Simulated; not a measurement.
## Cost against accuracy in the optics of SrGe2N2 (model structure)

Aim: to see which settings the spectrum of SrGe2N2 (model structure) depends on, and what each costs. The structure is a model built here, which may or may not match a known phase.

Main program and level: unnamed code; DFT, PBE, plane-wave PAW, default files, scalar-relativistic, independent-particle optical response without local fields.

**1. Starting point**

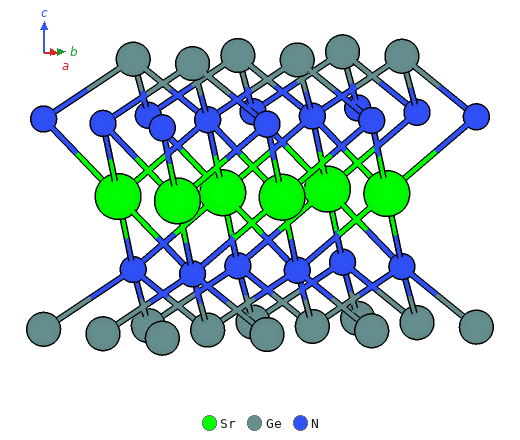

The cell as given, from the side, with the c axis up (strontium green, germanium teal, nitrogen blue). 2×3×1 cells are drawn. Bonds to atoms that aren't drawn are left out. Some periodic images of atoms are drawn too.

The cell holds 5 atoms: 1 Sr, 2 Ge and 2 N. Its edges and angles: a = 3.316 Å, b = 3.316 Å, c = 34.551 Å, α = 90.0°, β = 90.0°, γ = 120.0°. All Pb replaced by Ge in a single layer of SrPb2N2. Vacuum lies along c. The height across the vacuum is the one that the program set for its solve, not the one typed.

Structure file:

```
Sr Ge N
1.0
     3.31588    0.00000    0.00000
    -1.65794    2.87164    0.00000
     0.00000    0.00000   34.55054
Sr Ge N
1 2 2
Direct
  0.66667 0.33333 0.31559
  0.00000 0.00000 0.23780
  0.33333 0.66667 0.39337
  0.00000 0.00000 0.35937
  0.33333 0.66667 0.27180
```

**2. Relaxation**

Spectra hang on bond lengths, so the cell is first brought to its minimum.

This step: DFT, PBE, plane-wave PAW, default files, scalar-relativistic, relaxation.

input.yaml

```yaml
crystal:
  lattice:
    - [3.31588164, 0.0, 0.0]
    - [-1.65794083, 2.87163774, 0.0]
    - [0.0, 0.0, 21.80736046]
  atoms:
    - { symbol: Sr, position: [0.66666667, 0.33333333, 0.5] }
    - { symbol: Ge, position: [0.0, 0.0, 0.37675559] }
    - { symbol: Ge, position: [0.33333333, 0.66666667, 0.62324441] }
    - { symbol: "N", position: [0.0, 0.0, 0.5693764] }
    - { symbol: "N", position: [0.33333333, 0.66666667, 0.4306236] }
  periodic: [true, true, false]
kpoints:
  mp_grid: { grid: [9, 9, 1] }
scf:
  occupations: { method: fermi_dirac, width: 0.05 }
hamiltonian:
  xc: pbe
  pseudopotentials: { kind: paw }
output:
  forces: true
  stress: true
relax:
  f_tol: 0.02
  max_steps: 50
  cell: {}
```

Command:

```bash
> dft run input.yaml --threads 4 --pin off --max-ram 8192MiB --backend cpu --events-out ev --progress --plain --runs-dir out
```

Numbers of over 12 decimals in the logs are rounded to 6 here.

Output:

```text
[...]
cell:  # Å, volume = 322.7660 Å³
    - [3.284363, 5.718623218909308e-9, 0]
    - [-1.642181, 2.844342, 0]
    - [0, 0, 34.550541]
  atoms:
    - { symbol: Sr, position: [0.666667, 0.333333, 0.315586] }
    - { symbol: Ge, position: [-8.310378598972251e-18, -2.240579172276388e-17, 0.233715] }
    - { symbol: Ge, position: [0.333333, 0.666667, 0.397457] }
    - { symbol: N, position: [-5.913337595486661e-18, -2.4802832711791532e-17, 0.366059] }
    - { symbol: N, position: [0.333333, 0.666667, 0.265113] }
[key lines of the parts left out:]
SCF converged after 8 iterations
Free energy (F): -12902.518805 eV
Fermi energy:    -4.801312 eV
P = ½ c Tr σ = -0.0279 N/m
```

Elapsed: 12 s, on 4 threads of Arm Neoverse V2, shared host; peak memory 0.68 GiB.

With the open boundary the program solves in a cell lengthened to 34.6 Å along the normal; volumes below are of that cell.

Relaxation path:

```csv
step,energy less that of the first step (eV),largest force component (eV/Å),volume (Å³)
1,0.0000,2.0604,328.99
2,-0.3626,0.2277,332.67
3,-0.3427,0.7613,318.99
4,-0.3944,0.0769,321.96
5,-0.3946,0.0177,322.90
6,-0.3947,0.0007,322.77
7*,-0.3927,0.0007,322.77
```

Relaxation steps marked * repeat the geometry before them on a plane-wave basis chosen anew for their cell, so energy and pressure can jump there. Relaxation step 3 was tried and not accepted.

Forces are held to the 12 operations that the run works with; a distortion that breaks them can't arise in this run.

| cell as run | before | after | change |
| --- | --- | --- | --- |
| a (Å) | 3.316 | 3.284 | -1.0 % |
| b (Å) | 3.316 | 3.284 | -1.0 % |

The atoms that moved most (Å, along periodic axes as changes of fractional coordinates times the final cell, across vacuum about the mean position):

```
atom     dx     dy      dz  length
  N4  0.000  0.000   0.231   0.231
  N5  0.000  0.000  -0.231   0.231
 Ge2  0.000  0.000  -0.141   0.141
 Ge3  0.000  0.000   0.141   0.141
```

Final coordinates:

```cif
data_structure
_symmetry_space_group_name_H-M 'P 1'
_symmetry_Int_Tables_number 1
_cell_length_a 3.2844
_cell_length_b 3.2844
_cell_length_c 34.5505
_cell_angle_alpha 90.000
_cell_angle_beta 90.000
_cell_angle_gamma 120.000
_cell_volume 322.77
loop_
_atom_site_label
_atom_site_type_symbol
_atom_site_fract_x
_atom_site_fract_y
_atom_site_fract_z
_atom_site_occupancy
Sr1 Sr 0.66667 0.33333 0.31559 1
Ge2 Ge 0.00000 0.00000 0.23372 1
Ge3 Ge 0.33333 0.66667 0.39746 1
N4 N 0.00000 0.00000 0.36606 1
N5 N 0.33333 0.66667 0.26511 1
```

The relaxation ends with a largest force component of 6.9e-4 eV/Å.

**3. Spectrum**

With the density converged, the vertical transitions are summed over the zone.

This step: DFT, PBE, plane-wave PAW, default files, scalar-relativistic, independent-particle optical response without local fields.

input.yaml

```yaml
crystal:
  lattice:
    - [3.2843628751, 5.7e-09, 0.0]
    - [-1.6421814425, 2.8443416822, 0.0]
    - [0.0, 0.0, 20.66]
  atoms:
    - { symbol: Sr, position: [0.6666666667, 0.3333333333, 0.5] }
    - { symbol: Ge, position: [0.0, 0.0, 0.363083812] }
    - { symbol: Ge, position: [0.3333333333, 0.6666666667, 0.636916188] }
    - { symbol: "N", position: [0.0, 0.0, 0.584407828] }
    - { symbol: "N", position: [0.3333333333, 0.6666666667, 0.415592172] }
kpoints:
  mp_grid: { grid: [9, 9, 1] }
scf:
  occupations: { method: fixed }
hamiltonian:
  xc: pbe
  pseudopotentials: { kind: paw }
output:
  optics:
    e_range: [0, 15]
    de: 0.05
    sigma: 0.15
    nscf_kmesh: { grid: [15, 15, 1] }
    bands: { spectra_wanted_up_to: 15 }
```

Output:

```text
[...]
Crystal: 5 atoms, lattice volume = 193.003 Å³
Basis set: ecut = 420 eV, 3837 PW (Γ)
Bands: 29, of which v1, the nominal top of the filled ones, is band 24 counted from 1 (23 counted from 0)
[...]
k-points: 12 of 81
[...]
SCF 1 converged in 11 iterations: F = -12902.518761 eV  dr2 = 2.10e-12
[...]
SCF converged after 11 iterations
Free energy (F): -12902.518761 eV
[...]
Fermi energy:    0.685026 eV
[...]
(head of the table of spectra)
# eps_inf(xx yy zz) = 4.662034 4.662034 3.652836
# eps_inf_bands = all
# eps_inf_summed_bands(xx yy zz) = 4.630423 4.630423 3.620669
# eps_inf_completed(xx yy zz) = 4.662034 4.662034 3.652836
# k_sum = mesh_cells
# eps2_relative_error = 0.0009
# eps_inf_relative_error = 0.0038
# f_sum_n_eff(xx yy zz) = 23.949322 23.949322 23.864301 of n_electrons = 48.000000
# f_sum_n_eff_momentum_only(xx yy zz) = 25.194576 25.194576 25.054376
# n_bands = 72
# n_bands_set_by = photon_energy
# valid_up_to_ev = 21.568435
# evaluated_top_ev = 58.600000
# all_electron_strengths = true
# band_completion = completed
# lanczos_steps = 8
# wanted_up_to_ev = 15.000000
# change_inside_cells = 0.0006 (estimated)
```

Wall time 23 s (4 threads); peak memory 1.2 GiB.

This step gave:

- static polarisability along x: 6.021 Å
- onset (0.5 % absorbance, or the direct gap if higher): 2.523 eV
- strongest absorbance peak: 4.962 eV
- peak absorbance: 26.11 %
- least direct gap on the mesh: 1.952 eV
- bands summed: 72
- spectra valid up to: 21.57 eV
- program's estimate of the k-sum error in Im epsilon: 0.09 %
- electrons in the f-sum: 23.95

The absorbance of the free sheet, E ∥ x or y has structure finer than the step of the table below, so its rows give means over 0.5 eV, whole bins alone (the curve runs from 0 to 15 eV). Peaks (eV: height): 3.85: 22.3, 4.95: 26.1, 5.80: 25.2, 6.60: 23.7.

Absorbance of the free sheet, E ∥ x or y against photon energy; means over each step:

```csv
photon energy (eV),"absorbance of the free sheet, E ∥ x or y (%)"
1.5,0.00105
2.0,0.139
2.5,0.887
3.0,9.24
3.5,19.9
4.0,20.5
4.5,17.5
5.0,24.2
5.5,22.9
6.0,20.7
6.5,19.7
7.0,15.4
7.5,14.5
8.0,11.3
8.5,9.71
9.0,8.62
9.5,9.80
10.0,8.72
10.5,5.70
11.0,4.32
11.5,4.63
12.0,5.02
12.5,4.95
13.0,5.38
13.5,4.18
14.0,4.63
14.5,4.14
```

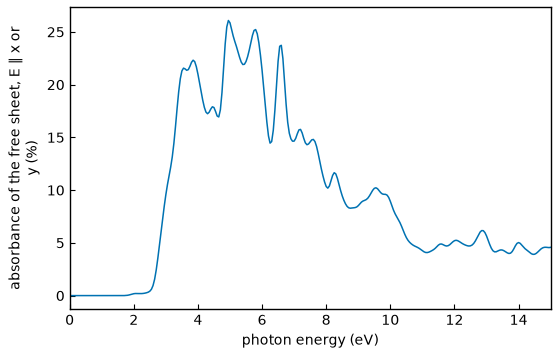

Absorbance of the free sheet, E ∥ x or y, plotted against photon energy.

**4. Uniaxial strain, x -2.0 %**

How does the response follow a deformation of the cell?

Changes to input.yaml since step 3:

```diff
@@ -2,4 +2,4 @@
   lattice:
-    - [3.2843628751, 5.7e-09, 0.0]
-    - [-1.6421814425, 2.8443416822, 0.0]
+    - [3.2186756176, 5.7e-09, 0.0]
+    - [-1.6093378137, 2.8443416822, 0.0]
     - [0.0, 0.0, 20.66]
@@ -23,3 +23,3 @@
     sigma: 0.15
-    nscf_kmesh: { grid: [15, 15, 1] }
+    nscf_kmesh: { grid: [14, 14, 1] }
     bands: { spectra_wanted_up_to: 15 }
```

Output:

```text
[...]
Crystal: 5 atoms, lattice volume = 189.143 Å³
Basis set: ecut = 420 eV, 3773 PW (Γ)
Bands: 29, of which v1, the nominal top of the filled ones, is band 24 counted from 1 (23 counted from 0)
[...]
k-points: 25 of 81
[...]
SCF 1 converged in 11 iterations: F = -12902.502656 eV  dr2 = 2.83e-12
[...]
SCF converged after 11 iterations
Free energy (F): -12902.502656 eV
[...]
Fermi energy:    0.730714 eV
[...]
(head of the table of spectra)
# eps_inf(xx yy zz) = 4.665046 4.683418 3.696625
# eps_inf_bands = all
# eps_inf_summed_bands(xx yy zz) = 4.632528 4.651047 3.663810
# eps_inf_completed(xx yy zz) = 4.665046 4.683418 3.696625
# k_sum = mesh_cells
# eps2_relative_error = 0.0010
# eps_inf_relative_error = 0.0038
# f_sum_n_eff(xx yy zz) = 23.941054 23.940534 23.873425 of n_electrons = 48.000000
# f_sum_n_eff_momentum_only(xx yy zz) = 25.146576 25.169892 25.037342
# n_bands = 71
# n_bands_set_by = photon_energy
# valid_up_to_ev = 21.641534
# evaluated_top_ev = 59.000000
# all_electron_strengths = true
# band_completion = completed
# lanczos_steps = 8
# wanted_up_to_ev = 15.000000
# change_inside_cells = 0.0007 (estimated)
```

Run time: 41 s. Hardware: 4 threads; peak memory 1.5 GiB; 2.6 min of CPU time.

Read-outs, printed or worked out from the files:

- static polarisability along x: 6.026 Å
- onset (0.5 % absorbance, or the direct gap if higher): 2.515 eV
- strongest absorbance peak: 5.867 eV
- peak absorbance: 26.33 %
- least direct gap on the mesh: 1.852 eV
- bands summed: 71
- spectra valid up to: 21.64 eV
- program's estimate of the k-sum error in Im epsilon: 0.1 %
- electrons in the f-sum: 23.94

The atoms keep their fractional positions in the strained cell; they aren't relaxed.

The static polarisability hardly moves (6.021 to 6.026 Å), the least direct gap goes from 1.95 to 1.85 eV, the onset goes from 2.52 to 2.51 eV and the strongest peak, at 4.96 eV before, now lies at 5.87 eV (another peak of like height takes the lead), at 1.8 times the base run's time.

**5. Settings drawn wide**

A setting or two is moved away from the usual value to see whether the spectrum cares.

Changes to input.yaml since step 4:

```diff
@@ -2,4 +2,4 @@
   lattice:
-    - [3.2186756176, 5.7e-09, 0.0]
-    - [-1.6093378137, 2.8443416822, 0.0]
+    - [3.2843628751, 5.7e-09, 0.0]
+    - [-1.6421814425, 2.8443416822, 0.0]
     - [0.0, 0.0, 20.66]
@@ -15,2 +15,3 @@
   occupations: { method: fixed }
+  eigensolver: { kind: davidson }
 hamiltonian:
@@ -23,3 +24,5 @@
     sigma: 0.15
-    nscf_kmesh: { grid: [14, 14, 1] }
+    nscf_kmesh: { grid: [15, 15, 1] }
     bands: { spectra_wanted_up_to: 15 }
+basis:
+  precision: f64
```

Output:

```text
[...]
Crystal: 5 atoms, lattice volume = 193.003 Å³
Basis set: ecut = 420 eV, 3837 PW (Γ)
Bands: 29, of which v1, the nominal top of the filled ones, is band 24 counted from 1 (23 counted from 0)
[...]
k-points: 12 of 81
[...]
SCF 1 converged in 12 iterations: F = -12902.518761 eV  dr2 = 3.54e-12
[...]
SCF converged after 12 iterations
Free energy (F): -12902.518761 eV
[...]
Fermi energy:    0.685027 eV
[...]
(head of the table of spectra)
# eps_inf(xx yy zz) = 4.662035 4.662035 3.652837
# eps_inf_bands = all
# eps_inf_summed_bands(xx yy zz) = 4.630424 4.630424 3.620670
# eps_inf_completed(xx yy zz) = 4.662035 4.662035 3.652837
# k_sum = mesh_cells
# eps2_relative_error = 0.0009
# eps_inf_relative_error = 0.0038
# f_sum_n_eff(xx yy zz) = 23.949325 23.949325 23.864304 of n_electrons = 48.000000
# f_sum_n_eff_momentum_only(xx yy zz) = 25.194578 25.194578 25.054378
# n_bands = 72
# n_bands_set_by = photon_energy
# valid_up_to_ev = 21.568441
# evaluated_top_ev = 58.600000
# all_electron_strengths = true
# band_completion = completed
# lanczos_steps = 8
# wanted_up_to_ev = 15.000000
# change_inside_cells = 0.0006 (estimated)
```

The job ended after 22 s (4 threads; peak memory 1.2 GiB; 84 s of CPU time).

Numbers from this step:

| Property | Result |
| --- | --- |
| static polarisability along x | 6.021 Å |
| onset (0.5 % absorbance, or the direct gap if higher) | 2.523 eV |
| strongest absorbance peak | 4.962 eV |
| peak absorbance | 26.11 % |
| least direct gap on the mesh | 1.952 eV |
| bands summed | 72 |
| spectra valid up to | 21.57 eV |
| program's estimate of the k-sum error in Im epsilon | 0.09 % |
| electrons in the f-sum | 23.95 |

The absorbance of the free sheet has structure finer than the step of the table below, so its rows give means over 1 eV, whole bins alone (the curve runs from 0 to 15 eV). Peaks (eV: height): base run 3.9: 22.3, 5.0: 26.1, 5.8: 25.2, 6.6: 23.7; settings drawn wide 3.9: 22.3, 5.0: 26.1, 5.8: 25.2, 6.6: 23.7.

The runs together. The absorbance of the free sheet by photon energy; means over each step:

```
photon energy (eV)  base run (%)  settings drawn wide (%)
                 1             0                        0
                 2         0.137                    0.137
                 3          9.57                     9.57
                 4          20.0                     20.0
                 5          22.0                     22.0
                 6          20.6                     20.6
                 7          16.9                     16.9
                 8          11.9                     11.9
                 9          8.88                     8.88
                10          8.45                     8.45
                11          4.53                     4.53
                12          4.91                     4.91
                13          5.03                     5.03
                14          4.36                     4.36
```

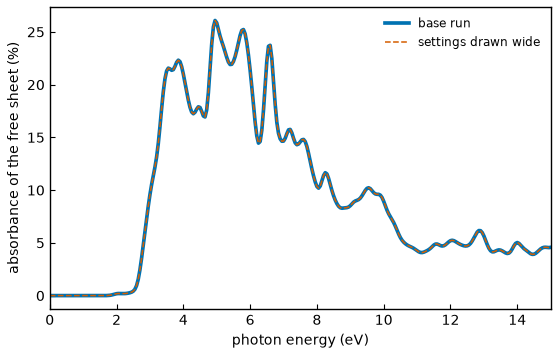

Absorbance of the free sheet against photon energy.

The static polarisability stays at 6.02 Å, the least direct gap stays at 1.95 eV, the onset stays at 2.52 eV and the strongest peak stays at 4.96 eV, at about the same cost.

**6. Cost and result**

Times are for 4 threads of Arm Neoverse V2, shared host. The runs compared:

```csv
no.,run,strongest absorbance peak (eV),least direct gap on the mesh (eV),"onset (0.5 % absorbance, or the direct gap if higher) (eV)",static polarisability along x (Å),time,memory (GiB)
1,spectrum,4.962,1.952,2.523,6.021,23 s,1.2
2,"uniaxial strain, x -2.0 %",5.867,1.852,2.515,6.026,41 s,1.5
3,settings drawn wide,4.962,1.952,2.523,6.021,22 s,1.2
```

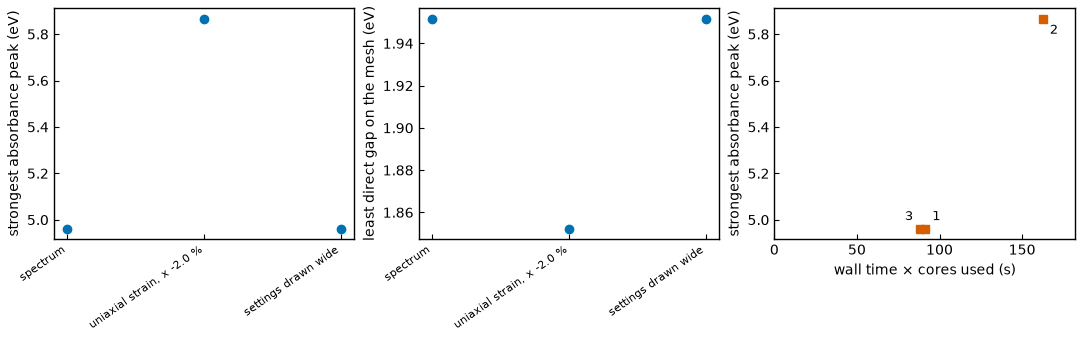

The series as plots; the last panel sets the first result against cost, with the runs numbered as in the table.

**7. Results**

| Quantity | Value |
| --- | --- |
| static polarisability along x | 6.02 Å |
| onset (0.5 % absorbance, or the direct gap if higher) | 2.52 eV |
| strongest absorbance peak | 4.96 eV |
| peak absorbance | 26.1 % |

In words: The static polarisability changes by under 1 % in “uniaxial strain, x -2.0 %” and “settings drawn wide”. The absorbance passes 0.5 % only at 2.52 eV, 0.57 eV above the least direct gap: the lowest transitions are weak or forbidden for this polarisation, or few states take part. Excitons and phonon-assisted transitions are missing, and so are local fields; PBE gaps are as a rule too small, which pulls the onset down and the polarisability up. In the base run ε includes the program's bounded estimate of what the bands above those summed add. In the base run the cell is 20.7 Å high, and the in-plane polarisability is (ε − 1) times that height over 4π; a run in another cell uses its own height.

[Logs are printed without paths, hosts, clocks, repeated set-up lines and the standing remarks that a program may print on its own settings, such as how far it seeks lower states.]

[Hosts, paths, dates, database ids (printed as entryN), source tags and the programs' standing remarks are cut or masked in the printed files.]
